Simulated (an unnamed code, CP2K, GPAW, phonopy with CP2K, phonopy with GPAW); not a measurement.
## Ta (Im-3m): phonons from several programs

Aim: the phonons of Ta (Im-3m) from the forces of several programs and bases.

Main program and level: unnamed code; DFT PBE, scalar-relativistic, plane waves, PAW (first level).

## 1. Set-up

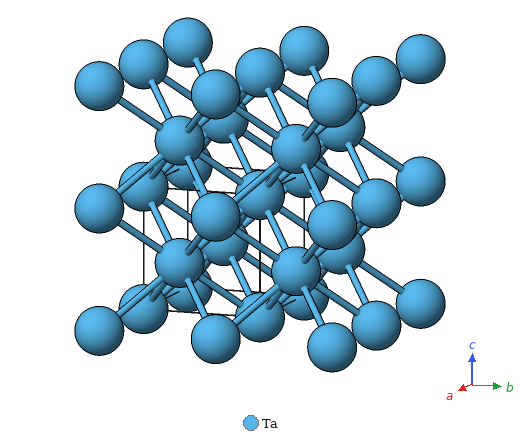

The starting structure, seen slightly off an axis (tantalum blue). 2×2×2 cells are drawn. This picture shows the conventional cell, with its axes. Some periodic images of atoms are drawn too.

## 2. A first look

A cheap run with smearing and empty bands tells whether the crystal has a gap, which sets the smearing width and the k meshes later on.

Contents of input.yaml:

```yaml
crystal:
  lattice:
    - [1.65128, 1.65128, 1.65128]
    - [-1.65128, 1.65128, 1.65128]
    - [-1.65128, -1.65128, 1.65128]
  atoms:
    - { symbol: Ta, position: [0.0, 0.0, 0.0] }
kpoints:
  mp_grid: { grid: [8, 8, 8] }
hamiltonian:
  xc: pbe
scf:
  occupations: { method: gaussian, width: 0.1 }
output:
  forces: true
  stress: true
  eigenvalues: true
```

Run with:

```
$ dft run input.yaml --threads 4 --pin off --max-ram 17408MiB --backend cpu --events-out ev --progress --plain --runs-dir out
```

Numbers of over 12 decimals in the logs are rounded to 6 here.

The program printed:

```text
Engine: dft, aarch64-unknown-linux-gnu
Pseudopotentials: kind: paw
Pseudopotential: Ta, paw, valence charge 13, recommended cutoff 420 eV (normal), Ta.paw
Functional definition: PBE
  parameter kappa = 0.804
  parameter beta = 0.066725
  exchange = pbe_x(kappa = kappa, mu = beta*pi^2/3)
  correlation = pbe_c(beta = beta)
Crystal: 1 atoms, lattice volume = 18.010 Å³
Basis set: ecut = 420 eV, 369 PW (Γ), exchange–correlation on 40×40×40 points (8 copies of the dense FFT grid, shifted against one another)
Bands: 11, of which v1, the nominal top of the filled ones, is band 7 counted from 1 (6 counted from 0)
Symmetry: 48 space group operations
Space group: Im-3m (ITA 229), of the structure as read, at distance tolerance 2.6e-5 Å
k-points: 29 of 512
Non-local potential: Ta, projectors of the file, l = 0: 3, l = 1: 2, l = 2: 2, l = 3: 1
[...]
E_vpaw       = -113.113399  (= ΣTr[D̂ρ^β])
  E_aug_tail   = 0.000163  (compensation charges beyond the density's cutoff)
  E_ewald      = -1340.811443
  E_smearing   = -0.003767  (= −TS)
  E_closure    = 0.000000  (closes the sum)
  Σ components = -9932.274308   (vs F -9932.274308, Δ=0.00e0)
--- Forces (eV/Å), atoms counted from 1 ---
  atom   1  Ta    -0.00000000    -0.00000000    -0.00000000
  max |Σ_I F_I| component: 9.35e-32 eV/Å
--- Stress (GPa, compression-positive) ---
        0.986716      -0.000000       0.000000
       -0.000000       0.986716       0.000000
        0.000000      -0.000000       0.986716
  P = ⅓ Tr σ = 0.9867 GPa (9.867 kbar)
--- Band table (eV; the first three rows and the last of 29) ---
  k-point 0: bands = [... 3 lower, -14.3474, 10.7439, 19.3946, 19.3946, 19.3946, 22.6671, 22.6671, 33.2623]
  k-point 1: bands = [... 3 lower, -14.3484, 11.4171, 18.9726, 19.2137, 20.0738, 22.1294, 22.6797, 33.7962]
  k-point 2: bands = [... 3 lower, -14.3510, 13.0292, 18.1057, 18.5668, 21.9968, 22.0818, 22.8531, 33.5332]
  k-point 28: bands = [... 3 lower, -15.1693, 14.8430, 14.8430, 25.5081, 25.5081, 25.5081, 27.2561, 27.2561]
[key lines of the parts left out:]
SCF converged after 6 iterations
Free energy (F): -9932.274308 eV
Fermi energy:    18.663777 eV
```

The job ended after 0.8 s (4 threads of Arm Neoverse V1, shared host; peak memory 0.25 GiB; 1.1 s of CPU time).

Numbers from this step:

```yaml
pressure: 0.9867 GPa
volume_per_atom: 18.01 Å³
gap_on_the_k_mesh: 0 eV
```

No gap opens on this mesh, so smearing is kept; the start stands at 0.99 GPa.

## 3. Relaxation

Harmonic phonons need atoms free of forces, and the cell at zero pressure is wanted, so the reference level first brings cell and atoms to rest.

input.yaml, the sections that differ from step 2:

```yaml
kpoints:
  mp_grid: { grid: [18, 18, 18] }
relax:
  adjacent_minimum: "off"
  f_tol: 0.005
  max_steps: 80
  cell: { stress_tol: 0.05 }
# crystal, hamiltonian, scf, output: as in step 2
```

The program printed:

```text
[...]
Crystal: 1 atoms, lattice volume = 18.010 Å³
Basis set: ecut = 420 eV, 369 PW (Γ), exchange–correlation on 40×40×40 points (8 copies of the dense FFT grid, shifted against one another)
Bands: 11, of which v1, the nominal top of the filled ones, is band 7 counted from 1 (6 counted from 0)
Symmetry: 48 space group operations
[...]
k-points: 195 of 5832
[...]
SCF iter   1: F=—  HF=-9932.252077 eV  |F-HF|=—  |Δ(HF+E_count)|=         —  Δρ=2.10e-3  dr2=2.06e-4  ethr=1.77e-3  ⟨swp⟩=5.2  Hψ=12019  notcnv=0
[...]
SCF iter   6: F=-9932.252003 eV  HF=-9932.252003 eV  |F-HF|=5.46e-12  |Δ(HF+E_count)|=   2.18e-9  Δρ=4.35e-7  dr2=1.24e-11  ethr=4.48e-11  ⟨swp⟩=3.0  Hψ=7099  notcnv=0
SCF 1 converged in 6 iterations: F = -9932.252003 eV  dr2 = 1.24e-11
[...]
relax step   1: F+E_penalty+E_count = -9932.25200288 eV  Δ(F+E_penalty+E_count) = +0.000e0 eV  max|allowed force component| = 0.000e0 eV/Å  Δτ_max = 0.0000 Å  P = +2.934 GPa  Ω = 18.010 Å³  (6 SCF iters, dr2 threshold 1.00e-7 eV, accepted)
[...]
relax step   2: F+E_penalty+E_count = -9932.23429016 eV  Δ(F+E_penalty+E_count) = +1.771e-2 eV  max|allowed force component| = 0.000e0 eV/Å  Δτ_max = 0.0000 Å  P = -7.682 GPa  Ω = 19.074 Å³  energy of the carried Pulay correction = -3.659e-4 eV  (4 SCF iters, dr2 threshold 1.00e-7 eV, rejected (line search))
[...]
relax step   4: F+E_penalty+E_count = -9932.25432242 eV  Δ(F+E_penalty+E_count) = -1.311e-5 eV  max|allowed force component| = 0.000e0 eV/Å  Δτ_max = 0.0000 Å  P = -0.003 GPa  Ω = 18.277 Å³  energy of the carried Pulay correction = -9.381e-5 eV  (2 SCF iters, dr2 threshold 6.68e-8 eV, accepted)
[...]
relax step   5: F+E_penalty+E_count = -9932.25442099 eV  Δ(F+E_penalty+E_count) = -9.857e-5 eV  max|allowed force component| = 0.000e0 eV/Å  Δτ_max = 0.0000 Å  P = +0.003 GPa  Ω = 18.277 Å³  stress off target by 3.40e-3 GPa  SCF on the basis re-selected at this cell (its energy is not comparable with the rows above)  (4 SCF iters)
basis re-selected at this cell: Δ(F+E_penalty+E_count) = -9.857e-5 eV, ΔP = +0.006 GPa vs the last step (what re-selecting the basis moved, of the pressure what is left beyond the Pulay correction that the steps carried, after the strain that the cell walked since its last selection, with what the two solves' SCF thresholds leave and, on support functions, any second-order correction that the steps lacked; it is no measure of the basis error at this ecutwfc). This SCF's stress stands 3.40e-3 GPa from its target on what of the cell is left free (relax.cell.stress_tol is 5.00e-2 GPa) and its largest allowed force component is 0.00e0 eV/Å (relax.f_tol is 5.00e-3 eV/Å): [rest of the remark cut]
SCF converged after 4 iterations
Free energy (F): -9932.254421 eV
[...]
Internal energy: -9932.248337 eV  (E = F + TS)
E sigma→0 (E₀):  -9932.251379 eV
Entropy (-TS):   -0.006084 eV (-6.084 meV/atom)
Fermi energy:    18.343534 eV
[...]
--- Stress (GPa, compression-positive) ---
        0.003403      -0.000000       0.000000
       -0.000000       0.003403      -0.000000
       -0.000000       0.000000       0.003403
  P = ⅓ Tr σ = 0.0034 GPa (0.034 kbar)
--- Band table (eV; the first three rows and the last of 195) ---
  k-point 0: bands = [... 3 lower, -14.7453, 10.4895, 19.0684, 19.0684, 19.0684, 22.2914, 22.2914, 32.8943]
  k-point 1: bands = [... 3 lower, -14.7455, 10.6247, 18.9798, 19.0436, 19.2013, 22.1450, 22.2915, 33.0167]
  k-point 2: bands = [... 3 lower, -14.7460, 11.0170, 18.7356, 18.9385, 19.5958, 21.8380, 22.2994, 33.3258]
  k-point 194: bands = [... 3 lower, -15.5290, 14.6147, 14.6147, 25.0569, 25.0569, 25.0569, 26.8112, 26.8112]
--- Relaxed structure (4 steps of the walk, 3 accepted, 1 SCFs on fresh bases) ---
  F+E_penalty+E_count = -9932.25442099 eV   max|allowed force component| = 0.000e0 eV/Å   (the final SCF, on the basis selected at the relaxed cell)
  cell:  # Å, volume = 18.2772 Å³
    - [1.659395, 1.659395, 1.659395]
    - [-1.659395, 1.659395, 1.659395]
    - [-1.659395, -1.659395, 1.659395]
  atoms:
    - { symbol: Ta, position: [0.0, 0.0, 0.0] }
```

It took 3.3 s on 4 threads; peak memory 0.33 GiB.

Step by step:

| step | energy less that of the first step (eV) | largest force component (eV/Å) | pressure (GPa) | volume (Å³) |
| --- | --- | --- | --- | --- |
| 1 | 0.0000 | 0.0000 | 2.93 | 18.01 |
| 2 | 0.0177 | 0.0000 | -7.68 | 19.07 |
| 3 | -0.0023 | 0.0000 | -0.16 | 18.29 |
| 4 | -0.0023 | 0.0000 | 0.00 | 18.28 |
| 5* | -0.0024 | 0.0000 | 0.00 | 18.28 |

Relaxation steps marked * repeat the geometry before them on a plane-wave basis chosen anew for their cell, so energy and pressure can jump there. Relaxation step 2 was tried and not accepted.

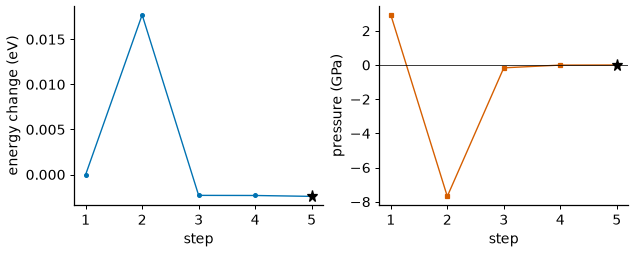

Energy and pressure along the relaxation. Stars mark steps on a basis chosen anew.

| conventional cell, symmetrised | before | after | change |
| --- | --- | --- | --- |
| a (Å) | 3.303 | 3.319 | +0.5 % |
| b (Å) | 3.303 | 3.319 | +0.5 % |
| c (Å) | 3.303 | 3.319 | +0.5 % |
| volume (Å³/atom) | 18.01 | 18.28 | +1.5 % |

The relaxed structure:

```xyz
1
Lattice="1.6594 1.6594 1.6594 -1.6594 1.6594 1.6594 -1.6594 -1.6594 1.6594" Properties=species:S:1:pos:R:3 pbc="T T T"
Ta    0.0000    0.0000    0.0000
```

Numbers from this step:

- pressure: 0.003403 GPa
- volume per atom: 18.28 Å³

## 4. Tight relaxation

Linear response wants forces and stress near zero, so the relaxation is tightened. Mesh or smearing change with it, which can move the cell a little.

Contents of input.yaml:

```yaml
crystal:
  lattice:
    - [1.6593948206, 1.6593948206, 1.6593948206]
    - [-1.6593948206, 1.6593948206, 1.6593948206]
    - [-1.6593948206, -1.6593948206, 1.6593948206]
  atoms:
    - { symbol: Ta, position: [0.0, 0.0, 0.0] }
kpoints:
  mp_grid: { grid: [20, 20, 20] }
hamiltonian:
  xc: pbe
scf:
  occupations: { method: methfessel_paxton, width: 0.15 }
output:
  forces: true
  stress: true
  eigenvalues: true
relax:
  adjacent_minimum: "off"
  f_tol: 0.001
  max_steps: 60
  cell: { stress_tol: 0.01 }
```

The program printed:

```text
[...]
Crystal: 1 atoms, lattice volume = 18.277 Å³
Basis set: ecut = 420 eV, 369 PW (Γ), exchange–correlation on 40×40×40 points (8 copies of the dense FFT grid, shifted against one another)
Bands: 11, of which v1, the nominal top of the filled ones, is band 7 counted from 1 (6 counted from 0)
Symmetry: 48 space group operations
[...]
k-points: 256 of 8000
[...]
SCF iter   1: F=—  HF=-9932.251208 eV  |F-HF|=—  |Δ(HF+E_count)|=         —  Δρ=2.13e-3  dr2=2.49e-4  ethr=1.77e-3  ⟨swp⟩=5.1  Hψ=15433  notcnv=0
[...]
SCF iter   5: F=-9932.251212 eV  HF=-9932.251212 eV  |F-HF|=1.69e-8  |Δ(HF+E_count)|=   8.30e-8  S|Δr|=    0.00e0  Δρ=2.59e-5  dr2=3.46e-8  ethr=7.69e-10  ⟨swp⟩=4.8  Hψ=9794  notcnv=0
SCF 1 converged in 5 iterations: F = -9932.251212 eV  dr2 = 3.46e-8
[...]
relax step   1: F+E_penalty+E_count = -9932.25121172 eV  Δ(F+E_penalty+E_count) = +0.000e0 eV  max|allowed force component| = 0.000e0 eV/Å  Δτ_max = 0.0000 Å  P = +0.104 GPa  Ω = 18.277 Å³  (5 SCF iters, dr2 threshold 1.00e-7 eV, accepted)
[...]
relax step   2: F+E_penalty+E_count = -9932.25117529 eV  Δ(F+E_penalty+E_count) = +3.643e-5 eV  max|allowed force component| = 0.000e0 eV/Å  Δτ_max = 0.0000 Å  P = -0.303 GPa  Ω = 18.315 Å³  energy of the carried Pulay correction = -1.300e-5 eV  (3 SCF iters, dr2 threshold 2.72e-8 eV, rejected (line search))
[...]
relax step   4: F+E_penalty+E_count = -9932.25121470 eV  Δ(F+E_penalty+E_count) = -3.173e-6 eV  max|allowed force component| = 0.000e0 eV/Å  Δτ_max = 0.0000 Å  P = +0.000 GPa  Ω = 18.287 Å³  stress off target by 1.12e-5 GPa  SCF on the basis re-selected at this cell (its energy is not comparable with the rows above)  (3 SCF iters)
[...]
SCF converged after 3 iterations
Stability not checked: this state was not tested for a lower state beside it, because cold or Methfessel-Paxton smearing, or corrected tetrahedra, fill the levels in a way that the test cannot read (fill_not_monotonic; see scf.lower_state_search)
Free energy (F): -9932.251215 eV
[...]
Internal energy: -9932.251587 eV  (E = F + TS)
E sigma→0 (E₀):  -9932.251308 eV
Entropy (-TS):   0.000373 eV (0.373 meV/atom)
Fermi energy:    18.301070 eV
[...]
--- Stress (GPa, compression-positive) ---
        0.000011      -0.000000      -0.000000
       -0.000000       0.000011       0.000000
        0.000000      -0.000000       0.000011
  P = ⅓ Tr σ = 0.0000 GPa (0.000 kbar)
--- Band table (eV; the first three rows and the last of 256) ---
  k-point 0: bands = [... 3 lower, -14.7635, 10.4804, 19.0546, 19.0546, 19.0546, 22.2761, 22.2761, 32.8815]
  k-point 1: bands = [... 3 lower, -14.7636, 10.5901, 18.9826, 19.0350, 19.1622, 22.1557, 22.2761, 32.9812]
  k-point 2: bands = [... 3 lower, -14.7641, 10.9102, 18.7811, 18.9553, 19.4823, 21.8847, 22.2811, 33.2432]
  k-point 255: bands = [... 3 lower, -15.5457, 14.6059, 14.6059, 25.0379, 25.0379, 25.0379, 26.7949, 26.7949]
--- Relaxed structure (3 steps of the walk, 2 accepted, 1 SCFs on fresh bases) ---
[...]
cell:  # Å, volume = 18.2868 Å³
    - [1.659687, 1.659687, 1.659687]
    - [-1.659687, 1.659687, 1.659687]
    - [-1.659687, -1.659687, 1.659687]
  atoms:
    - { symbol: Ta, position: [0.0, 0.0, 0.0] }
```

It took 3.3 s on 4 threads; peak memory 0.34 GiB.

Little changed from the start: no atom moved by 0.005 Å and no cell edge by 0.1 %.

Worked out from the results:

```yaml
pressure: 1.12e-5 GPa
volume_per_atom: 18.29 Å³
```

The pressure is down to 1.1e-5 GPa, small enough for phonons.

## 5. Linear response in the unnamed code

Linear response needs no supercell and no finite shift, so it serves as the reference.

Contents of input.yaml:

```yaml
crystal:
  lattice:
    - [1.6596865129, 1.6596865129, 1.6596865129]
    - [-1.6596865129, 1.6596865129, 1.6596865129]
    - [-1.6596865129, -1.6596865129, 1.6596865129]
  atoms:
    - { symbol: Ta, position: [0.0, 0.0, 0.0] }
kpoints:
  mp_grid: { grid: [18, 18, 18] }
hamiltonian:
  xc: pbe
scf:
  occupations: { method: fermi_dirac, width: 0.1 }
output:
  eigenvalues: true
phonons:
  method: dfpt
  qmesh: [3, 3, 3]
  temperatures: { t_max: 1000, t_step: 50 }
  qpath:
    path:
      - [[0.0, 0.0, 0.0], [0.5, 0.5, -0.5], [0.5, 0.0, -0.5], [0.0, 0.0, 0.0], [0.75, 0.25, -0.25], [0.5, 0.5, -0.5]]
      - [[0.75, 0.25, -0.25], [0.5, 0.0, -0.5]]
    npoints: 12
```

The program printed:

```text
[...]
Crystal: 1 atoms, lattice volume = 18.287 Å³
Basis set: ecut = 420 eV, 369 PW (Γ), exchange–correlation on 40×40×40 points (8 copies of the dense FFT grid, shifted against one another)
Bands: 11, of which v1, the nominal top of the filled ones, is band 7 counted from 1 (6 counted from 0)
Symmetry: 48 space group operations
k-points: 195 of 5832
[...]
SCF iter   1: F=—  HF=-9932.272774 eV  |F-HF|=—  |Δ(HF+E_count)|=         —  Δρ=2.06e-3  dr2=1.98e-4  ethr=1.77e-3  ⟨swp⟩=5.1  Hψ=11987  notcnv=0
[...]
SCF iter   7: F=-9932.272737 eV  HF=-9932.272737 eV  |F-HF|=1.82e-12  |Δ(HF+E_count)|=  9.09e-12  Δρ=1.91e-7  dr2=2.06e-12  ethr=1.00e-12  ⟨swp⟩=5.8  Hψ=7837  notcnv=0
SCF 1 converged in 7 iterations: F = -9932.272737 eV  dr2 = 2.06e-12
[...]
NSCF: frozen V_eff on 195 k-points
WARN: eigensolver did not converge in 2 slots of this pass, the one above among them; of largest residual over every band (k=91): 1 band(s) unlocked (lowest unlocked band 10, counted from 0; max residual 1.88e-5 eV among the unlocked bands, 1.88e-5 eV over every band); of lowest unlocked band (k=18): band 10
[...]
DFPT response loops at q = (0, 0, 0) (fractional): preconditioner auto → Kerker (q_TF=auto, 2.577 Å⁻¹) (partly filled bands, converged f_vac=0.000); β = 1.00, the filter's whole step (`scf.mixing.beta` (0.50) is not read by the response loops under this deck's `scf.mixing.preconditioner`; to damp them name `kerker` or `kerker_dos`, under which they read `scf.mixing.beta`, and type it under 1.00, their step now; both keys bind the ground state too); Broyden in place of MSR1
[...]
SCF converged after 7 iterations
Free energy (F): -9932.272737 eV
[...]
Internal energy: -9932.228875 eV  (E = F + TS)
E sigma→0 (E₀):  -9932.250806 eV
Entropy (-TS):   -0.043862 eV (-43.862 meV/atom)
Fermi energy:    18.338734 eV
[...]
--- Band table (eV; the first three rows and the last of 195) ---
  k-point 0: bands = [... 3 lower, -14.7571, 10.4805, 19.0579, 19.0579, 19.0579, 22.2791, 22.2791, 32.8811]
  k-point 1: bands = [... 3 lower, -14.7572, 10.6157, 18.9694, 19.0332, 19.1907, 22.1328, 22.2792, 33.0034]
  k-point 2: bands = [... 3 lower, -14.7577, 11.0077, 18.7253, 18.9281, 19.5850, 21.8260, 22.2871, 33.3123]
  k-point 194: bands = [... 3 lower, -15.5395, 14.6069, 14.6069, 25.0426, 25.0426, 25.0426, 26.7956, 26.7956]
--- Phonons (Γ-DFPT): 1 representative perturbation + reference (Σ response iterations 3) ---
  ASR residual: 2.705e-4 → 0.000e0 eV/Å²; symmetrization residual: 4.169e-13 eV/Å²
  ASR residual per site (eV/Å²): 2.71e-4
  Γ frequencies (cm⁻¹): 0.00 0.00 0.00
--- Phonons (arbitrary-q DFPT): 4 irreducible q on the 3×3×3 mesh ---
  q = [0.0000, 0.0000, 0.0000] (star 1, of the zone-centre solve; hermiticity 3.60e-10, symmetrization 1.54e-9): -0.00 -0.00 0.00
  q = [0.0000, 0.0000, 0.3333] (star 12, 2 solved perturbations in 4707 linear systems a pass and spin channel, the states on 3078 of 5832 k-point pairs; hermiticity 2.03e-7, symmetrization 1.02e-7): 78.01 108.32 127.71
  q = [0.0000, 0.3333, -0.3333] (star 8, 1 solved perturbation on 3078 of 5832 k-point pairs; hermiticity 3.08e-7, symmetrization 1.54e-7): 86.23 128.13 128.13
[...]
sum rule: each row above includes the acoustic sum rule's correction from the zone centre's row sums; it moved no ω² by more than (0.64 cm⁻¹)²
  mesh force constants: q→R imaginary residual 0.00e0; ASR residual 2.705e-4 → 0.000e0 eV/Å²; symmetrization residual 1.243e-14 eV/Å²
  interpolated dispersion: 74 rows × 3 modes
  density of states and harmonic sums: on the 27×27×27 q-mesh, interpolated from the force constants of a 3×3×3 supercell (no non-analytic term)
  largest difference from the sums on the solved wave vectors: F 2.61e-2 eV, S 3.57e-5 and C_V 9.56e-6 eV/K
  zero-point energy: 0.021090 eV/cell   skipped modes (ω ≤ 0): 3   left out of the sums: 5.08e-5 of the cell's modes: C_V's classical limit lies that fraction below 3 k_B per atom; for a crystal, a wire or a layer, F and S can be off by more, and a phonons.interpolated_qmesh denser along its periods is the remedy for the sampling
```

It took 42 s on 4 threads; peak memory 1.6 GiB; 2.7 min of CPU time.

Worked out from the results:

```yaml
sum_rule_residual_before_enforcement: 2.71e-4 eV/Å²
lowest_frequency_on_the_path: 0 cm⁻¹
share_of_modes_beyond_3i_cm_minus1_on_the_dense_interpolated_mesh: 0
mean_frequency: 113.4 cm⁻¹
debye_temperature_second_moment: 216 K
logarithmic_mean_frequency: 110 cm⁻¹
lowest_mode_on_the_q_mesh_acoustic_ones_at_the_zone_centre_apart: 78.01 cm⁻¹
zero_point_energy_per_atom: 21.09 meV
heat_capacity_at_300_k: 24.31 J/(mol atoms K)
vibrational_entropy_at_300_k: 41.23 J/(mol atoms K)
```

Frequencies (cm⁻¹) at each irreducible wavevector; negative means imaginary. Frequencies by wavevector:

| q (fractions) | star | mode 1 | mode 2 | mode 3 |
| --- | --- | --- | --- | --- |
| 0 0 0 | 1 | 0 | 0 | 0 |
| 0 0 0.3333 | 12 | 78.01 | 108.3 | 127.7 |
| 0 0.3333 -0.3333 | 8 | 86.23 | 128.1 | 128.1 |
| 0.3333 0.3333 0.3333 | 6 | 140.3 | 143.4 | 143.4 |

The lowest mode on the 3×3×3 mesh, acoustic ones at Γ apart, lies at 78 cm⁻¹.

[end of part 1 of 2]

[Host names and launcher messages were left out of these logs when they were recorded.]

[Logs are printed without paths, hosts, clocks, repeated set-up lines and the standing remarks that a program may print on its own settings, such as how far it seeks lower states.]

[Hosts, paths, dates, database ids (printed as entryN), source tags and the programs' standing remarks are cut or masked in the printed files.]
